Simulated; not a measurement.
**U and J of Mn in MnBr2 from cRPA**

Aim: the screened on-site interactions of Mn in MnBr2, for one or more choices of the target bands.

Main program and level: unnamed code; PBE, without spin polarisation; plane waves, no spin–orbit coupling.

The database entry behind the starting cell has ideal inner coordinates that were not refined, so it need not match the best structure at ambient conditions.

### Step 1. Starting point

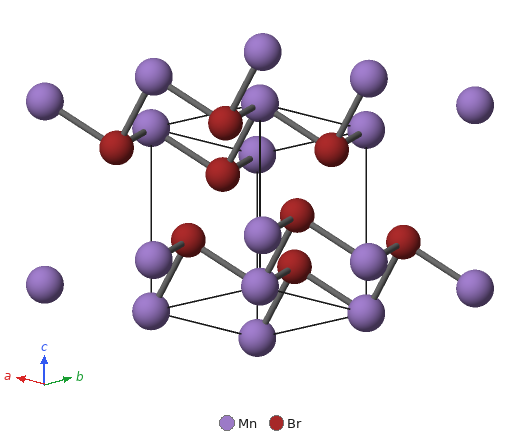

The cell as given, from a free direction (manganese light purple, bromine red). 2×2×1 cells are drawn. Bonds to atoms that aren't drawn are left out. Some periodic images of atoms are drawn too.

### Step 2. Ground state and band groups

Constrained RPA removes the screening that the model will treat itself, so the target bands must be set apart from the rest. This run gives the bands on the mesh of the screening.

The input, input.yaml:

```yaml
crystal:
  lattice:
    - [3.82, 0.0, 0.0]
    - [-1.91, 3.308217042, 0.0]
    - [0.0, 0.0, 6.19]
  atoms:
    - { symbol: Mn, position: [0.0, 0.0, 0.0] }
    - { symbol: Br, position: [0.333333333, 0.666666667, 0.25] }
    - { symbol: Br, position: [0.666666667, 0.333333333, 0.75] }
kpoints:
  mp_grid: { grid: [5, 5, 3] }
hamiltonian:
  xc: pbe
scf:
  occupations: { method: fermi_dirac, width: 0.1 }
  n_extra_bands: 16
output:
  eigenvalues: true
  hubbard:
    sites: [{ species: Mn, l: d }, { species: Br, l: p }]
    band_weights: true
  write_density: true
  write_potential: true
  elf: true
  volumetric_format: npy
magnetization:
  spin_polarized: false
```

Run with:

```console
> dft run input.yaml --threads 4 --pin off --max-ram 8192MiB --backend cpu --events-out ev --progress --plain --runs-dir out
```

Numbers of over 12 decimals in the logs are rounded to 6 here.

Log:

```text
scf.n_extra_bands = 16 over 15 filled bands (N_el = 29.0): the run solves 31 bands
Engine: dft, aarch64-unknown-linux-gnu
Pseudopotentials: kind: paw
Pseudopotential: Mn, paw, valence charge 15, recommended cutoff 420 eV (normal), Mn.paw
Pseudopotential: Br, paw, valence charge 7, recommended cutoff 420 eV (normal), Br.paw
Functional definition: PBE
  parameter kappa = 0.804
  parameter beta = 0.066725
  exchange = pbe_x(kappa = kappa, mu = beta*pi^2/3)
  correlation = pbe_c(beta = beta)
Crystal: 3 atoms, lattice volume = 78.225 Å³
Basis set: ecut = 420 eV, 1521 PW (Γ)
Bands: 31, of which v1, the nominal top of the filled ones, is band 15 counted from 1 (14 counted from 0)
Symmetry: 12 space group operations
Space group: P-3m1 (ITA 164), of the structure as read, at distance tolerance 4.3e-5 Å
k-points: 12 of 75
Non-local potential: Mn, projectors of the file, l = 0: 3, l = 1: 2, l = 2: 3, l = 3: 1
Non-local potential: Br, projectors of the file, l = 0: 2, l = 1: 2, l = 2: 2
PAW form: soft (Blöchl's): semilocal exchange-correlation on the pseudo side does not see the compensation charge
PAW one-centre angular grid: Mn, 590 points (default); XC on 64 Gauss nodes
PAW one-centre angular grid: Br, 110 points (default); XC on 64 Gauss nodes
Initial density: superposition of atomic densities (neutral atoms: chi_scale 0, normalization atom), corrected by the library's trained network
Initial wavefunctions: pseudopotential atomic-orbital guess
Functional: x = pbe(κ = 0.804, μ = 0.219515), c = pbe(β = 0.066725)
SCF iter   1: F=—  HF=-9465.027856 eV  |F-HF|=—  |Δ(HF+E_count)|=         —  Δρ=1.29e-3  dr2=5.82e-4  ethr=1.77e-3  ⟨swp⟩=6.0  Hψ=1704  notcnv=0  defer=68
preconditioner: auto → LDOS  [insulator: Δε(μ)=0.409 eV  Ē_g=14.189 eV  σ=0.100 eV  W_gap=0.53  n_scr=22 (ndim 8)  ℏωp=19.2 eV  f_vac=0.042  D(μ)=7.23/eV (n_scr^D=98)  ε∞_Penn≈2.8  β→1.0]
SCF iter   2: F=—  HF=-9465.030271 eV  |F-HF|=—  |Δ(HF+E_count)|=   2.42e-3  Δρ=3.18e-3  dr2=2.47e-3  ethr=2.01e-6  ⟨swp⟩=3.0  Hψ=740  notcnv=0  defer=73
SCF iter   3: F=—  HF=-9465.029811 eV  |F-HF|=—  |Δ(HF+E_count)|=   4.60e-4  Δρ=1.13e-3  dr2=3.10e-4  ethr=2.01e-6  ⟨swp⟩=2.0  Hψ=464  notcnv=0  defer=73
SCF iter   4: F=—  HF=-9465.029747 eV  |F-HF|=—  |Δ(HF+E_count)|=   6.40e-5  Δρ=1.11e-4  dr2=4.35e-6  ethr=1.07e-6  ⟨swp⟩=1.0  Hψ=292  notcnv=0  defer=73
SCF iter   5: F=—  HF=-9465.029730 eV  |F-HF|=—  |Δ(HF+E_count)|=   1.63e-5  Δρ=4.49e-5  dr2=1.33e-6  ethr=1.50e-8  ⟨swp⟩=2.4  Hψ=477  notcnv=0  defer=73
SCF iter   6: F=—  HF=-9465.029730 eV  |F-HF|=—  |Δ(HF+E_count)|=   7.68e-8  Δρ=1.15e-5  dr2=1.84e-7  ethr=4.58e-9  ⟨swp⟩=2.0  Hψ=379  notcnv=0  defer=73
SCF iter   7: F=-9465.029730 eV  HF=-9465.029730 eV  |F-HF|=1.44e-8  |Δ(HF+E_count)|=   1.48e-9  Δρ=4.52e-6  dr2=2.35e-8  ethr=3.45e-10  ⟨swp⟩=8.6  Hψ=1352  notcnv=0
SCF 1 converged in 7 iterations: F = -9465.029730 eV  dr2 = 2.35e-8
[...]
SCF converged after 7 iterations
Free energy (F): -9465.029730 eV
Harris-Foulkes:  -9465.029730 eV  (|F-HF|=1.44e-8)
Internal energy: -9464.803254 eV  (E = F + TS)
E sigma→0 (E₀):  -9464.916492 eV
Entropy (-TS):   -0.226476 eV (-75.492 meV/atom)
Fermi energy:    5.943922 eV
--- Per-component energies (eV) ---
  E_band       = -383.037218
  E_kinetic    = 565.939008
  E_local      = -3579.523180  (includes V_loc(G=0)·N_el)
  E_nonlocal   = 387.952502
  E_hartree    = 1458.786607
  E_xc         = -637.301466
  E_vxc        = -345.646568  (∫ρ·V_xc dr)
  E_paw        = -5797.648253  (= ΣΔE_a)
  E_vpaw       = -329.330861  (= ΣTr[D̂ρ^β])
  E_aug_tail   = -0.000012  (compensation charges beyond the density's cutoff)
  E_ewald      = -1863.008460
  E_smearing   = -0.226476  (= −TS)
  E_closure    = -0.000000  (closes the sum)
  Σ components = -9465.029730   (vs F -9465.029730, Δ=0.00e0)
--- Band table (eV; the first three rows and the last of 12) ---
  k-point 0: bands = [... 11 lower, 3.7045, 5.4812, 5.4812, 5.5909, 6.6270, 6.6270, 8.4052, 10.1943, ... 12 higher]
  k-point 1: bands = [... 11 lower, 3.5090, 5.4772, 5.4772, 5.6301, 6.7079, 6.7079, 9.4747, 10.2942, ... 12 higher]
  k-point 2: bands = [... 11 lower, 3.3973, 5.4346, 5.7017, 5.7741, 6.5608, 6.6166, 9.7768, 11.3715, ... 12 higher]
  k-point 11: bands = [... 11 lower, 2.6110, 5.5507, 5.8386, 5.8554, 6.5503, 6.7792, 10.3520, 11.5470, ... 12 higher]
--- Occupation matrices: 3 shells (Löwdin-built; ε = 2.00e-2, provisional) ---
  Mn0 d_3D: site group D3d (-3m)
  Mn0 d_3D -      Tr n = 2.9223  λ = 0.241 0.241 0.805 0.818 0.818  [2× xz 0.33 (Eg 1.00) Eg(1.00) | 3× z2 0.33 (T2g 1.00) Eg(0.67)]
  Br1 p_4P: site group C3v (3m)
  Br1 p_4P -      Tr n = 2.6562  λ = 0.881 0.881 0.893  [3× z 0.33 E(0.67)]
  Br2 p_4P: site group C3v (3m)
  Br2 p_4P -      Tr n = 2.6562  λ = 0.881 0.881 0.893  [3× z 0.33 E(0.67)]
  Tr n, λ and their labels are of the run-group-symmetrised matrices; stabiliser: 24 of 24 elements of G0×{1,Θ} (closed), max defect 3.2e-15 at τ = 4.2e-3
```

It took 0.64 s on 4 threads of Arm Neoverse V1, shared host; peak memory 0.41 GiB; 1.9 s of CPU time.

Groups of bands that stay apart from their neighbours at every point of the mesh, lie near the Fermi energy and have the count of the wanted orbitals are tried as targets.

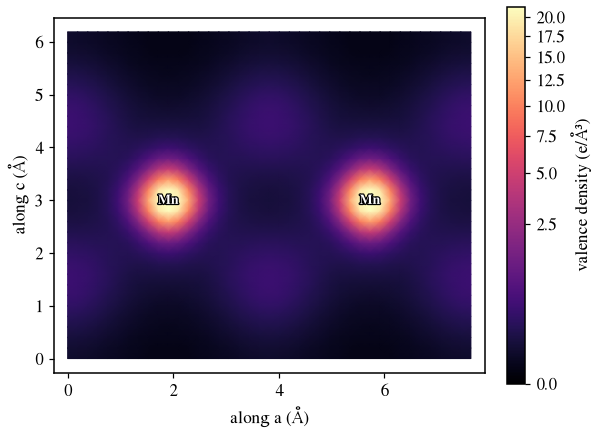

Valence density in the ac plane at fractional y = 0.000, with atoms of Mn within 0.2 Å of it. It is the smooth field of the valence electrons, not physical close to the nuclei. The map starts off the cell's origin, so that atoms lie inside it. The colour scale is stretched toward low values.

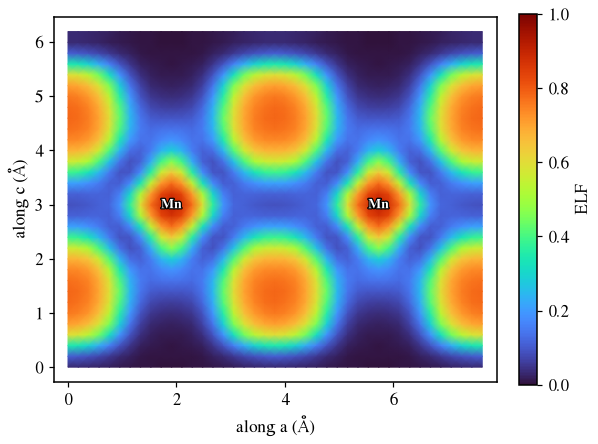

ELF in the ac plane at fractional y = 0.000, with atoms of Mn within 0.2 Å of it. It is the smooth field of the valence electrons, not physical close to the nuclei. The map starts off the cell's origin, so that atoms lie inside it.

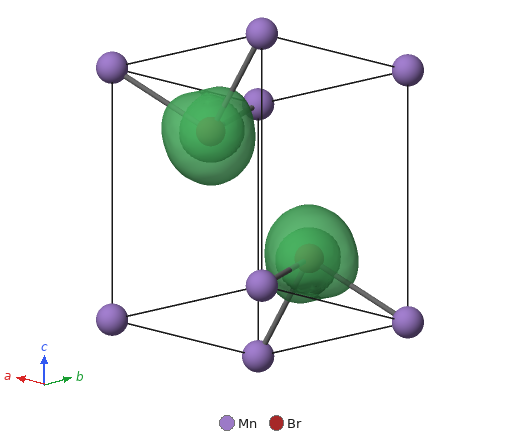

Surface of ELF = 0.83. Bonds to atoms that aren't drawn are left out.

### Step 3. Target: d shell, bands v3 to c2 (loose bound)

The whole shell is the model, so no transition inside it screens. The screening is solved for all empty bands at once, to a loose bound.

input.yaml, the sections that differ from step 2:

```yaml
output:
  eigenvalues: true
  crpa:
    kmesh: [5, 5, 3]
    target_bands: [v3, c2]
    projections: [{ species: Mn, l: d }]
    accuracy: low
# crystal, kpoints, hamiltonian, scf, magnetization: as in step 2
```

Log:

```text
[...]
Crystal: 3 atoms, lattice volume = 78.225 Å³
Basis set: ecut = 420 eV, 1521 PW (Γ)
Bands: 31, of which v1, the nominal top of the filled ones, is band 15 counted from 1 (14 counted from 0)
Symmetry: 12 space group operations
[...]
k-points: 12 of 75
[...]
SCF iter   1: F=—  HF=-9465.027862 eV  |F-HF|=—  |Δ(HF+E_count)|=         —  Δρ=1.29e-3  dr2=5.82e-4  ethr=1.77e-3  ⟨swp⟩=6.0  Hψ=1704  notcnv=0  defer=68
[...]
SCF iter   7: F=-9465.029730 eV  HF=-9465.029730 eV  |F-HF|=1.45e-8  |Δ(HF+E_count)|=   1.41e-9  Δρ=4.53e-6  dr2=2.36e-8  ethr=3.45e-10  ⟨swp⟩=8.6  Hψ=1352  notcnv=0
SCF 1 converged in 7 iterations: F = -9465.029730 eV  dr2 = 2.36e-8
[...]
NSCF: frozen V_eff on 12 k-points
[...]
cRPA screening: q 1/75
cRPA screening: q 2/75
cRPA screening: q 4/75
cRPA screening: q 10/75 (q-point 5)
cRPA screening: q 16/75 (q-point 6)
cRPA screening: q 22/75 (q-point 7)
cRPA screening: q 28/75 (q-point 8)
cRPA screening: q 34/75 (q-point 9)
cRPA screening: q 40/75 (q-point 19)
cRPA screening: q 46/75 (q-point 20)
cRPA screening: q 58/75 (q-point 22)
cRPA screening: q 64/75 (q-point 23)
SCF converged after 7 iterations
Free energy (F): -9465.029730 eV
[...]
Internal energy: -9464.803254 eV  (E = F + TS)
E sigma→0 (E₀):  -9464.916492 eV
Entropy (-TS):   -0.226476 eV (-75.492 meV/atom)
Fermi energy:    5.943922 eV
[...]
--- Band table (eV; the first three rows and the last of 12) ---
  k-point 0: bands = [... 11 lower, 3.7045, 5.4812, 5.4812, 5.5909, 6.6270, 6.6270, 8.4052, 10.1943, ... 12 higher]
  k-point 1: bands = [... 11 lower, 3.5090, 5.4772, 5.4772, 5.6301, 6.7079, 6.7079, 9.4747, 10.2942, ... 12 higher]
  k-point 2: bands = [... 11 lower, 3.3973, 5.4346, 5.7017, 5.7741, 6.5608, 6.6166, 9.7768, 11.3715, ... 12 higher]
  k-point 11: bands = [... 11 lower, 2.6110, 5.5507, 5.8386, 5.8554, 6.5503, 6.7792, 10.3520, 11.5470, ... 12 higher]
--- cRPA (band scheme, projected local orbitals): target bands 13..17 (1-based), 5 Wannier function(s), 5×5×3 mesh, 34 bands' worth read of 39 solved, ecut_chi 136.0 eV, v(q+G=0) probe_charge, pair densities all_electron ---
  χ-basis size per q: N_G = 273..289
  window electrons = 5.0000, filled by tetrahedron_uncorrected; constrained ε̄⁻¹(q = 0, 0) head = 0.222010; min gauge Gram eig = 0.7075
  Kanamori averages over each shell's own Wannier functions (sites counted from 0, functions from 1):
    Site 0, 3D, 5 of 5 d orbitals (Wannier functions 1, 2, 3, 4, 5; wannier90's mr 1, 2, 3, 4, 5):
      screened: U = 3.9188 eV, U' = 2.9283 eV, J = 0.4894 eV
      screened d-shell averages: U_bar = F0 = 3.1264 eV, J_bar = 0.6875 eV
      screened, to within: U = 9.0e-2 eV, U' = 9.0e-2 eV, J = 9.1e-3 eV
      screened d-shell averages, to within: U_bar = 7.5e-2 eV, J_bar = 1.3e-2 eV
      bare: V = 18.6034 eV, V' = 17.3499 eV, J = 0.6306 eV
      bare d-shell averages: V_bar = F0 = 17.6006 eV, J_bar = 0.8813 eV
  Hermiticity witness max|P − P†| over intra, direct and exchange elements: 2.13e-14 eV (screened), 3.55e-15 eV (bare)
  Reality witness max|Im| over intra, direct and exchange elements: 3.29e-16 eV (screened), 3.83e-19 eV (bare)
```

It took 93 s on 4 threads; peak memory 0.6 GiB; 6 min of CPU time.

On average 88 % of these bands' weight lies on the d shell and 11 % on ligand p.

crpa.toml:

```text
format = "dft-crpa/5"
scheme = "band"
gauge = "projected_orbitals"
pair_densities = "all_electron"
channels = "unpolarised"
target_bands = [13, 17] # 1-based inclusive; [v3, c2]
n_wann = 5
kmesh = [5, 5, 3]
coulomb_singularity = "probe_charge" # how the value at q + G = 0 is made
n_bands = 34 # of the sum over states
n_bands_solved = 39 # n_bands and the guard bands above it
multiplets_cut = [] # where n_bands ends inside a multiplet, whose members the sum reads at an even weight
ecut_chi_ev = 136.0 # of the sum over states
n_g_chi_min = 273 # of the sum over states
n_g_chi_max = 289 # of the sum over states
occupation_method = "tetrahedron_uncorrected" # the fill of the pass's bands
window_electrons = 5.000000000000014
eps_inv_head = 0.22201036793142154 # over all bands where the run has bounds, under no bound itself
head_ev = 0.5026756095110996 # what the value at q + G = 0 adds to the screened u_ev, u_prime_ev and u_bar_ev
gauge_min_gram_eig = 0.7074951697823743
accuracy = "low"
bounded_pairs = "on_site"
relative_bound_asked = 0.05 # of a bounded pair's interaction with itself less a negative term about q + G = 0
relative_bound = 0.048813196786666485 # the widest that a transfer ended at; inf where a lower bound tells none
atom_cut_share = 0.012736478187015648 # the most of relative_bound that the cut of the atoms' weakest response takes off q + G = 0
n_iterations_per_q = [2, 1, 1, 1, 1, 1, 2, 2, 2, 2, 2, 2, 1, 1, 1, 1, 1, 1, 2, 2, 2, 2, 2, 2, 2, 2, 2, 1, 1, 1, 2, 2, 2, 2, 2, 2, 2, 2, 2, 2, 2, 2, 2, 2, 2, 2, 2, 2, 2, 2, 2, 2, 2, 2, 2, 2, 2, 2, 2, 2, 1, 1, 1, 1, 1, 1, 2, 2, 2, 2, 2, 2, 2, 2, 2] # Sternheimer iterations of each transfer, or of the one that it is turned from
solved_q = [0, 1, 3, 4, 5, 6, 7, 8, 18, 19, 21, 22] # counted from 0 in that order: the transfers that were solved themselves
n_responses = 784 # of points of the mesh and spins, over the transfers in solved_q
omitted_band_gap_ev = 16.273299962631164 # the levels above the bands read over the highest of their spin channel that holds electrons, at the least
largest_band_residual_ev = 3.1289613036718813e-6
dielectric_floor = 0.9602259167053943 # under the dielectric matrices' eigenvalues off q + G = 0

[[shells]]
site = 0 # counted from 0, as a deck's `site` is
l = "d"
label = "3D" # of the pseudo-atomic shell
wannier_functions = [1, 2, 3, 4, 5] # counted from 1, as the tensor files' indices are
mr = [1, 2, 3, 4, 5] # each function's real harmonic by wannier90's number, 1 to 2l+1, in the order of wannier_functions

[shells.screened]
u_ev = 3.9187820536243883
u_prime_ev = 2.928346093973189
j_ev = 0.4894125465615128
u_bar_ev = 3.126433285903429
j_bar_ev = 0.6874997384917526

[shells.screened_half_width]
u_ev = 0.08956135843215032
u_prime_ev = 0.08955782948313093
j_ev = 0.009069673500130554
u_bar_ev = 0.07462214155397853
j_bar_ev = 0.012804477719673501

[shells.bare]
v_ev = 18.60339659885231
v_prime_ev = 17.349937487743073
j_ev = 0.6305867822209349
v_bar_ev = 17.600629309964923
j_bar_ev = 0.8812786044427823
```

```
shell  U (eV)  U′ (eV)  J (eV)  bare U (eV)  bare J (eV)
Mn1 d    3.92     2.93    0.49        18.60         0.63
```

### Step 4. Target: d shell, bands v3 to c2 (sum over bands, screening cutoff 68 eV, 40 empty bands)

The whole shell is the model, so no transition inside it screens. The screening is summed over a limited number of empty bands, which is cheaper and leaves a tail out.

Changes to input.yaml since step 3:

```diff
@@ -22,3 +22,5 @@
     projections: [{ species: Mn, l: d }]
-    accuracy: low
+    accuracy: sum_over_states
+    n_empty_bands: 40
+    ecut_chi: 68
 magnetization:
```

Log:

```text
[...]
Crystal: 3 atoms, lattice volume = 78.225 Å³
Basis set: ecut = 420 eV, 1521 PW (Γ)
Bands: 31, of which v1, the nominal top of the filled ones, is band 15 counted from 1 (14 counted from 0)
Symmetry: 12 space group operations
[...]
k-points: 12 of 75
[...]
χ-basis size per q: N_G = 96..110
[...]
U and J over all bands: no bound (output.crpa.accuracy: sum_over_states); those below are of the sums over the bands read on the sphere of ecut_chi, with what the atoms add
[...]
screened: U = 4.1751 eV, U' = 3.1070 eV, J = 0.5369 eV
      screened d-shell averages: U_bar = F0 = 3.3206 eV, J_bar = 0.7505 eV
      bare: V = 18.6034 eV, V' = 17.3499 eV, J = 0.6306 eV
      bare d-shell averages: V_bar = F0 = 17.6006 eV, J_bar = 0.8813 eV
[...]
[key lines of the parts left out:]
SCF converged after 7 iterations
Free energy (F): -9465.029730 eV
Fermi energy:    5.943922 eV
```

The job ended after 7.3 s (4 threads; peak memory 0.61 GiB).

On average 88 % of these bands' weight lies on the d shell and 11 % on ligand p.

crpa.toml:

```text
format = "dft-crpa/5"
scheme = "band"
gauge = "projected_orbitals"
pair_densities = "all_electron"
channels = "unpolarised"
target_bands = [13, 17] # 1-based inclusive; [v3, c2]
n_wann = 5
kmesh = [5, 5, 3]
coulomb_singularity = "probe_charge" # how the value at q + G = 0 is made
n_bands = 55 # of the sum over states
n_bands_solved = 60 # n_bands and the guard bands above it
multiplets_cut = [] # where n_bands ends inside a multiplet, whose members the sum reads at an even weight
ecut_chi_ev = 68.0 # of the sum over states
n_g_chi_min = 96 # of the sum over states
n_g_chi_max = 110 # of the sum over states
occupation_method = "tetrahedron_uncorrected" # the fill of the pass's bands
window_electrons = 5.000000000000015
eps_inv_head = 0.221179718463249 # over all bands where the run has bounds, under no bound itself
head_ev = 0.5006325864611385 # what the value at q + G = 0 adds to the screened u_ev, u_prime_ev and u_bar_ev
gauge_min_gram_eig = 0.7074951698326493
accuracy = "sum_over_states" # no bound

[[shells]]
site = 0 # counted from 0, as a deck's `site` is
l = "d"
label = "3D" # of the pseudo-atomic shell
wannier_functions = [1, 2, 3, 4, 5] # counted from 1, as the tensor files' indices are
mr = [1, 2, 3, 4, 5] # each function's real harmonic by wannier90's number, 1 to 2l+1, in the order of wannier_functions

[shells.screened]
u_ev = 4.175057243883292
u_prime_ev = 3.106977051837854
j_ev = 0.536918128617818
u_bar_ev = 3.320593090246942
j_bar_ev = 0.7505341670269056

[shells.bare]
v_ev = 18.603396600372854
v_prime_ev = 17.34993748916085
j_ev = 0.6305867823124679
v_bar_ev = 17.600629311403253
j_bar_ev = 0.8812786045548684
```

```
shell  U (eV)  U′ (eV)  J (eV)  bare U (eV)  bare J (eV)
Mn1 d    4.18     3.11    0.54        18.60         0.63
```

### Step 5. Target: d shell, bands v3 to c2 (loose bound, smooth pair densities)

The whole shell is the model, so no transition inside it screens. The screening is solved for all empty bands at once, to a loose bound. Pair densities without the part inside the atoms miss short-range charge.

Changes to input.yaml since step 4:

```diff
@@ -22,5 +22,4 @@
     projections: [{ species: Mn, l: d }]
-    accuracy: sum_over_states
-    n_empty_bands: 40
-    ecut_chi: 68
+    accuracy: low
+    pair_densities: pseudo
 magnetization:
```

Log:

```text
[...]
Crystal: 3 atoms, lattice volume = 78.225 Å³
Basis set: ecut = 420 eV, 1521 PW (Γ)
Bands: 31, of which v1, the nominal top of the filled ones, is band 15 counted from 1 (14 counted from 0)
Symmetry: 12 space group operations
[...]
k-points: 12 of 75
[...]
screened, to within: U = 7.5e-2 eV, U' = 7.5e-2 eV, J = 2.1e-3 eV
      screened d-shell averages, to within: U_bar = 7.2e-2 eV, J_bar = 2.9e-3 eV
      screened, sum over states alone: U = 4.3318 eV, U' = 3.1436 eV, J = 0.5955 eV
      screened d-shell averages, sum over states alone: U_bar = F0 = 3.3813 eV, J_bar = 0.8331 eV
      bare: V = 18.6034 eV, V' = 17.3499 eV, J = 0.6306 eV
      bare d-shell averages: V_bar = F0 = 17.6006 eV, J_bar = 0.8813 eV
[...]
[key lines of the parts left out:]
SCF converged after 7 iterations
Free energy (F): -9465.029730 eV
Fermi energy:    5.943922 eV
```

Wall time 1.8 min (4 threads); peak memory 0.57 GiB.

On average 88 % of these bands' weight lies on the d shell and 11 % on ligand p.

```
shell  U (eV)  U′ (eV)  J (eV)  bare U (eV)  bare J (eV)
Mn1 d    3.97     2.93    0.51        18.60         0.63
```

[end of part 1 of 2]

[Logs and program files are shortened in this print: banners, set-up blocks, solver, clock and traceback lines can be left out without a mark of their own.]

[Logs are printed without paths, hosts, clocks, repeated set-up lines and the standing remarks that a program may print on its own settings, such as how far it seeks lower states.]

[Hosts, paths, dates, database ids (printed as entryN), source tags and the programs' standing remarks are cut or masked in the printed files.]

[Where a cell is said to come from a database of computed structures, the database is the Materials Project.]
